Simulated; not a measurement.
# Run report: C₇H₂, geometry relaxation (part 1 of 3)

- system: C₇H₂ (slab, 36 atoms in the cell)
- method: DFT LDA, scalar-relativistic, plane waves, PAW, no spin polarisation

The structure derives from an entry of the Crystallography Open Database. The input holds or restrains some coordinates. Forces given for the steps count only the free coordinates.

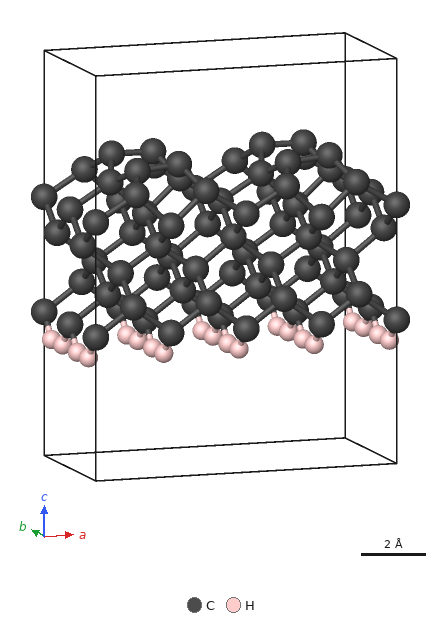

*The starting structure (ball-and-stick view of the 2 × 1 repeat of the cell, with the vacuum cut short, seen slightly off an axis). An atom can appear more than once, as a periodic image.*

**Input file**
```yaml
crystal:
  lattice:
    - [4.9946309939, 0.0, 0.0]
    - [0.0, 4.9946309939, 0.0]
    - [0.0, 0.0, 18.8000119722]
  atoms:
    - { symbol: C, position: [0.5, 0.5, 0.2474682362] }
    - { symbol: C, position: [0.5, 0.0, 0.2474682362] }
    - { symbol: C, position: [0.0, 0.5, 0.2474682362] }
    - { symbol: C, position: [0.0, 0.0, 0.2474682362] }
    - { symbol: C, position: [0.75, 0.5, 0.2944328] }
    - { symbol: C, position: [0.75, 0.0, 0.2944328] }
    - { symbol: C, position: [0.25, 0.5, 0.2944328] }
    - { symbol: C, position: [0.25, 0.0, 0.2944328] }
    - { symbol: C, position: [0.75, 0.75, 0.3413973638] }
    - { symbol: C, position: [0.75, 0.25, 0.3413973638] }
    - { symbol: C, position: [0.25, 0.75, 0.3413973638] }
    - { symbol: C, position: [0.25, 0.25, 0.3413973638] }
    - { symbol: C, position: [8.576e-06, 0.75, 0.3922408867] }
    - { symbol: C, position: [1.37912e-05, 0.25, 0.3922424688] }
    - { symbol: C, position: [0.4999907411, 0.75, 0.3850181801] }
    - { symbol: C, position: [0.499991143, 0.25, 0.385018899] }
    - { symbol: C, position: [1.09607e-05, -5.6974e-06, 0.4422321275] }
    - { symbol: C, position: [1.09607e-05, 0.5000056974, 0.4422321275] }
    - { symbol: C, position: [0.4999939985, -1.412e-06, 0.4290573547] }
    - { symbol: C, position: [0.4999939985, 0.500001412, 0.4290573547] }
    - { symbol: C, position: [0.2677434015, -4.9939e-06, 0.4847423181] }
    - { symbol: C, position: [0.2677434015, 0.5000049939, 0.4847423181] }
    - { symbol: C, position: [0.7322806263, 2.0086e-06, 0.4847342224] }
    - { symbol: C, position: [0.7322806263, 0.4999979914, 0.4847342224] }
    - { symbol: C, position: [0.3627405554, 0.25, 0.5129038757] }
    - { symbol: C, position: [0.3627497334, 0.75, 0.5206698282] }
    - { symbol: C, position: [0.6372822257, 0.25, 0.5206546736] }
    - { symbol: C, position: [0.6372875415, 0.75, 0.5206570083] }
    - { symbol: H, position: [0.5, 0.642237145, 0.2068557463] }
    - { symbol: H, position: [0.5, 0.357762855, 0.2068557463] }
    - { symbol: H, position: [0.5, 0.142237145, 0.2068557463] }
    - { symbol: H, position: [0.5, -0.142237145, 0.2068557463] }
    - { symbol: H, position: [0.0, 0.3578221913, 0.2067996] }
    - { symbol: H, position: [0.0, 0.6421778087, 0.2067996] }
    - { symbol: H, position: [0.0, -0.1421778087, 0.2067996] }
    - { symbol: H, position: [0.0, 0.1421778087, 0.2067996] }
basis:
  ecutwfc: 420
kpoints:
  mp_grid: { grid: [5, 5, 1] }
hamiltonian:
  xc: lda
scf:
  occupations: { method: gaussian, width: 0.05 }
output:
  forces: true
  eigenvalues: true
  write_density: true
  write_potential: true
  elf: true
  volumetric_format: npy
relax:
  adjacent_minimum: "off"
  f_tol: 0.03
  max_steps: 30
  constraints:
    - { sites: [0, 1, 2, 3, 4, 5, 6, 7, 8, 9, 10, 11, 28, 29, 30, 31, 32, 33, 34, 35] }
    - { sites: [24, 25], fix: z }
efield:
  axis: 3
  dipole_correction: true
  ramp_width: 0.04
```

Machine: 4 threads of Arm Neoverse V2, 24 GiB of memory available, shared host.

Command:
```bash
dft run input.yaml --threads 4 --pin off --max-ram 12288MiB --backend cpu --events-out ev --progress --plain --runs-dir out
```

**The program's output**
```
Engine: dft, aarch64-unknown-linux-gnu
Pseudopotentials: kind: paw
Pseudopotential: C, paw, valence charge 4, recommended cutoff 420 eV (normal), C.paw
Pseudopotential: H, paw, valence charge 1, recommended cutoff 420 eV (normal), H.paw
Functional definition: SPW92
  exchange = slater_x
  correlation = pw_c
Crystal: 36 atoms, lattice volume = 468.991 Å³
Basis set: ecut = 420 eV, 9235 PW (Γ)
Bands: 96, of which v1, the nominal top of the filled ones, is band 60 counted from 1 (59 counted from 0)
Symmetry: 2 space group operations
Space group: Pm (ITA 6), of the structure as read, at distance tolerance 7.8e-5 Å
k-points: 9 of 25 (time reversal used)
Non-local potential: C, projectors of the file, l = 0: 2, l = 1: 2, l = 2: 1
Non-local potential: H, projectors of the file, l = 0: 2, l = 1: 1
PAW form: soft (Blöchl's): semilocal exchange-correlation on the pseudo side does not see the compensation charge
PAW frozen core: C, regenerated for the run's functional, and the local potential with it (the file was generated under x = pbe(κ = 0.804, μ = 0.2195149727645171), c = pbe(β = 0.06672455060314922))
PAW one-centre angular grid: C, 110 points (default); XC on 64 Gauss nodes
PAW one-centre angular grid: H, 110 points (default); XC on 64 Gauss nodes
Initial density: superposition of atomic densities (neutral atoms: chi_scale 0, normalization atom), corrected by the library's trained network
Initial wavefunctions: pseudopotential atomic-orbital guess
Functional: x = slater, c = lda
SCF iter   1: F=—  HF=-6913.196689 eV  |F-HF|=—  |Δ(HF+E_count)|=         —  Δρ=1.17e-2  dr2=1.35e0  ethr=1.77e-3  p=-0.259 e·Å  D=-1.00e-1 V/Å  ΔV_dip=1.88 eV  dr2_dipole=8.50e-2  V_vac-E_F(+/−)=4.32/2.44 eV  ⟨swp⟩=9.0  Hψ=5305  notcnv=0  defer=173
efield: sawtooth ramp at fractional position 0.8437 (placed from the atoms, in the widest stretch of the axis that holds none; the zero of the levels goes with the place), width 0.0400; the density the first Hamiltonian is built on has a dipole p = -0.259 e·Å; the dipole correction subtracts the counter field D = -1.00e-1 V/Å, which shifts the + side's vacuum level by +1.88 eV against the − side's; the planar-averaged density in the ramp window peaks in size at 1.4e-4 e/Å³
preconditioner: auto → Resta (q_TF=auto, 2.174 Å⁻¹)  ε∞=2.5  [insulator: Δε(μ)=0.619 eV  Ē_g=15.479 eV  σ=0.050 eV  W_gap=1.00  n_scr=84 (ndim 8)  ℏωp=18.8 eV  f_vac=0.547  D(μ)=0.00/eV (n_scr^D=0)  ε∞_Penn≈2.5  vacuum switching on, ρ_ref=1.7e-2 e/Å³]
SCF iter   2: F=—  HF=-6912.927635 eV  |F-HF|=—  |Δ(HF+E_count)|=   2.69e-1  Δρ=6.39e-3  dr2=2.12e-1  ethr=1.12e-3  p=-0.450 e·Å  D=-1.74e-1 V/Å  ΔV_dip=3.26 eV  dr2_dipole=2.06e-3  V_vac-E_F(+/−)=5.14/1.87 eV  ⟨swp⟩=2.6  Hψ=1226  notcnv=0  defer=278
SCF iter   3: F=—  HF=-6912.898910 eV  |F-HF|=—  |Δ(HF+E_count)|=   2.87e-2  Δρ=3.24e-3  dr2=4.25e-2  ethr=1.77e-4  p=-0.452 e·Å  D=-1.74e-1 V/Å  ΔV_dip=3.28 eV  dr2_dipole=2.93e-3  V_vac-E_F(+/−)=5.00/1.72 eV  ⟨swp⟩=2.0  Hψ=1218  notcnv=0  defer=278
SCF iter   4: F=—  HF=-6912.896767 eV  |F-HF|=—  |Δ(HF+E_count)|=   2.14e-3  Δρ=1.77e-3  dr2=1.66e-2  ethr=3.54e-5  p=-0.493 e·Å  D=-1.90e-1 V/Å  ΔV_dip=3.58 eV  dr2_dipole=3.67e-4  V_vac-E_F(+/−)=5.08/1.50 eV  ⟨swp⟩=2.6  Hψ=1144  notcnv=0  defer=278
SCF iter   5: F=—  HF=-6912.895783 eV  |F-HF|=—  |Δ(HF+E_count)|=   9.84e-4  Δρ=4.29e-4  dr2=9.80e-4  ethr=1.39e-5  p=-0.520 e·Å  D=-2.01e-1 V/Å  ΔV_dip=3.77 eV  dr2_dipole=3.41e-6  V_vac-E_F(+/−)=5.14/1.37 eV  ⟨swp⟩=2.4  Hψ=1074  notcnv=0  defer=278
SCF iter   6: F=—  HF=-6912.895875 eV  |F-HF|=—  |Δ(HF+E_count)|=   9.17e-5  Δρ=1.89e-4  dr2=1.73e-4  ethr=8.16e-7  p=-0.526 e·Å  D=-2.03e-1 V/Å  ΔV_dip=3.82 eV  dr2_dipole=7.98e-6  V_vac-E_F(+/−)=5.15/1.34 eV  ⟨swp⟩=2.2  Hψ=1278  notcnv=0  defer=278
SCF iter   7: F=—  HF=-6912.895915 eV  |F-HF|=—  |Δ(HF+E_count)|=   4.03e-5  Δρ=7.36e-5  dr2=2.93e-5  ethr=1.44e-7  p=-0.529 e·Å  D=-2.04e-1 V/Å  ΔV_dip=3.84 eV  dr2_dipole=3.20e-6  V_vac-E_F(+/−)=5.16/1.32 eV  ⟨swp⟩=2.0  Hψ=1092  notcnv=0  defer=278
SCF iter   8: F=-6912.895922 eV  HF=-6912.895922 eV  |F-HF|=6.07e-7  |Δ(HF+E_count)|=   6.64e-6  Δρ=2.06e-5  dr2=2.33e-6  ethr=1.87e-8  p=-0.531 e·Å  D=-2.05e-1 V/Å  ΔV_dip=3.85 eV  dr2_dipole=7.14e-8  V_vac-E_F(+/−)=5.16/1.31 eV  ⟨swp⟩=35.4  Hψ=12048  notcnv=0
SCF 1 converged in 8 iterations: F = -6912.895922 eV  dr2 = 2.33e-6
  greatest PAW one-centre occupation: 0.676 electrons in one spin orbital (limit 2), on the C atom at site 24 (counted from 0), in its partial waves of l = 0
relax step   1: F+E_penalty+E_count = -6912.89592214 eV  Δ(F+E_penalty+E_count) = +0.000e0 eV  max|allowed force component| = 1.074e0 eV/Å  Δτ_max = 0.0000 Å  (8 SCF iters, dr2 threshold 2.25e-5 eV, accepted)
Initial density: handed on by an earlier stage of this run
Initial wavefunctions: those handed on with the density
iter 1 solved again at ethr=2.21e-5 eV; its pass at ethr=3.10e-3 eV (dr2=2.65e-2 eV) is discarded
SCF iter   1: F=—  HF=-6912.977714 eV  |F-HF|=—  |Δ(HF+E_count)|=         —  Δρ=2.83e-3  dr2=2.67e-2  ethr=2.21e-5  p=-0.531 e·Å  D=-2.05e-1 V/Å  ΔV_dip=3.85 eV  dr2_dipole=6.24e-4  V_vac-E_F(+/−)=5.16/1.30 eV  ⟨swp⟩=2.0  Hψ=2503  notcnv=0  defer=267
efield: sawtooth ramp at fractional position 0.8437 (handed on by an earlier solve), width 0.0400; the density the first Hamiltonian is built on has a dipole p = -0.531 e·Å; the dipole correction subtracts the counter field D = -2.05e-1 V/Å, which shifts the + side's vacuum level by +3.85 eV against the − side's; the planar-averaged density in the ramp window peaks in size at 7.5e-6 e/Å³
preconditioner: auto → Resta (q_TF=auto, 2.174 Å⁻¹)  ε∞=2.5  [insulator: Δε(μ)=1.167 eV  Ē_g=15.597 eV  σ=0.050 eV  W_gap=1.00  n_scr=84 (ndim 8)  ℏωp=18.8 eV  f_vac=0.553  D(μ)=0.00/eV (n_scr^D=0)  ε∞_Penn≈2.5  vacuum switching on, ρ_ref=1.8e-2 e/Å³]
SCF iter   2: F=—  HF=-6912.971701 eV  |F-HF|=—  |Δ(HF+E_count)|=   6.01e-3  Δρ=1.22e-3  dr2=4.93e-3  ethr=2.21e-5  p=-0.519 e·Å  D=-2.00e-1 V/Å  ΔV_dip=3.77 eV  dr2_dipole=3.35e-4  V_vac-E_F(+/−)=5.11/1.34 eV  ⟨swp⟩=2.0  Hψ=930  notcnv=0  defer=267
SCF iter   3: F=—  HF=-6912.970860 eV  |F-HF|=—  |Δ(HF+E_count)|=   8.40e-4  Δρ=7.27e-4  dr2=2.01e-3  ethr=4.11e-6  p=-0.528 e·Å  D=-2.04e-1 V/Å  ΔV_dip=3.83 eV  dr2_dipole=6.01e-6  V_vac-E_F(+/−)=5.15/1.32 eV  ⟨swp⟩=2.0  Hψ=1081  notcnv=0  defer=267
SCF iter   4: F=—  HF=-6912.970567 eV  |F-HF|=—  |Δ(HF+E_count)|=   2.94e-4  Δρ=3.10e-4  dr2=5.10e-4  ethr=1.67e-6  p=-0.529 e·Å  D=-2.04e-1 V/Å  ΔV_dip=3.84 eV  dr2_dipole=2.24e-7  V_vac-E_F(+/−)=5.16/1.32 eV  ⟨swp⟩=2.1  Hψ=1034  notcnv=0  defer=267
SCF iter   5: F=-6912.970487 eV  HF=-6912.970490 eV  |F-HF|=2.93e-6  |Δ(HF+E_count)|=   7.65e-5  Δρ=5.99e-5  dr2=9.14e-6  ethr=6.00e-8  p=-0.529 e·Å  D=-2.04e-1 V/Å  ΔV_dip=3.84 eV  dr2_dipole=6.55e-7  V_vac-E_F(+/−)=5.16/1.32 eV  ⟨swp⟩=24.8  Hψ=10758  notcnv=0
SCF 2 converged in 5 iterations: F = -6912.970487 eV  dr2 = 9.14e-6
  greatest PAW one-centre occupation: 0.671 electrons in one spin orbital (limit 2), on the C atom at site 24 (counted from 0), in its partial waves of l = 0
relax step   2: F+E_penalty+E_count = -6912.97048732 eV  Δ(F+E_penalty+E_count) = -7.457e-2 eV  max|allowed force component| = 5.131e-1 eV/Å  Δτ_max = 0.0267 Å  (5 SCF iters, dr2 threshold 7.20e-5 eV, accepted)
SCF iter   1: F=—  HF=-6912.986541 eV  |F-HF|=—  |Δ(HF+E_count)|=         —  Δρ=1.75e-3  dr2=1.15e-2  ethr=6.52e-5  p=-0.529 e·Å  D=-2.04e-1 V/Å  ΔV_dip=3.84 eV  dr2_dipole=2.25e-4  V_vac-E_F(+/−)=5.15/1.31 eV  ⟨swp⟩=2.3  Hψ=1646  notcnv=0  defer=259
efield: sawtooth ramp at fractional position 0.8437 (handed on by an earlier solve), width 0.0400; the density the first Hamiltonian is built on has a dipole p = -0.529 e·Å; the dipole correction subtracts the counter field D = -2.04e-1 V/Å, which shifts the + side's vacuum level by +3.84 eV against the − side's; the planar-averaged density in the ramp window peaks in size at 7.7e-6 e/Å³
preconditioner: auto → Resta (q_TF=auto, 2.174 Å⁻¹)  ε∞=2.4  [insulator: Δε(μ)=1.143 eV  Ē_g=15.602 eV  σ=0.050 eV  W_gap=1.00  n_scr=84 (ndim 8)  ℏωp=18.8 eV  f_vac=0.553  D(μ)=0.00/eV (n_scr^D=0)  ε∞_Penn≈2.4  vacuum switching on, ρ_ref=1.8e-2 e/Å³]
SCF iter   2: F=—  HF=-6912.983976 eV  |F-HF|=—  |Δ(HF+E_count)|=   2.57e-3  Δρ=8.43e-4  dr2=3.40e-3  ethr=9.54e-6  p=-0.522 e·Å  D=-2.01e-1 V/Å  ΔV_dip=3.79 eV  dr2_dipole=1.06e-4  V_vac-E_F(+/−)=5.12/1.34 eV  ⟨swp⟩=2.1  Hψ=1361  notcnv=0  defer=260
SCF iter   3: F=—  HF=-6912.983480 eV  |F-HF|=—  |Δ(HF+E_count)|=   4.96e-4  Δρ=5.03e-4  dr2=1.02e-3  ethr=2.84e-6  p=-0.526 e·Å  D=-2.03e-1 V/Å  ΔV_dip=3.82 eV  dr2_dipole=1.36e-7  V_vac-E_F(+/−)=5.14/1.32 eV  ⟨swp⟩=2.1  Hψ=1034  notcnv=0  defer=260
SCF iter   4: F=—  HF=-6912.983319 eV  |F-HF|=—  |Δ(HF+E_count)|=   1.61e-4  Δρ=2.22e-4  dr2=1.52e-4  ethr=8.51e-7  p=-0.528 e·Å  D=-2.04e-1 V/Å  ΔV_dip=3.83 eV  dr2_dipole=6.80e-6  V_vac-E_F(+/−)=5.15/1.32 eV  ⟨swp⟩=2.0  Hψ=846  notcnv=0  defer=260
SCF iter   5: F=-6912.983284 eV  HF=-6912.983288 eV  |F-HF|=3.76e-6  |Δ(HF+E_count)|=   3.15e-5  Δρ=6.29e-5  dr2=9.50e-6  ethr=1.37e-8  p=-0.527 e·Å  D=-2.03e-1 V/Å  ΔV_dip=3.83 eV  dr2_dipole=1.86e-8  V_vac-E_F(+/−)=5.15/1.32 eV  ⟨swp⟩=22.9  Hψ=10209  notcnv=0
SCF 3 converged in 5 iterations: F = -6912.983284 eV  dr2 = 9.50e-6
  greatest PAW one-centre occupation: 0.669 electrons in one spin orbital (limit 2), on the C atom at site 24 (counted from 0), in its partial waves of l = 0
relax step   3: F+E_penalty+E_count = -6912.98328397 eV  Δ(F+E_penalty+E_count) = -1.280e-2 eV  max|allowed force component| = 5.613e-2 eV/Å  Δτ_max = 0.0152 Å  (5 SCF iters, dr2 threshold 1.65e-5 eV, accepted)
```

Cost: the LDA relaxation behind this (36 atoms in its input) took 53 s of wall time on 4 threads of Arm Neoverse V2. The machine was shared with other jobs. The program was a development build.
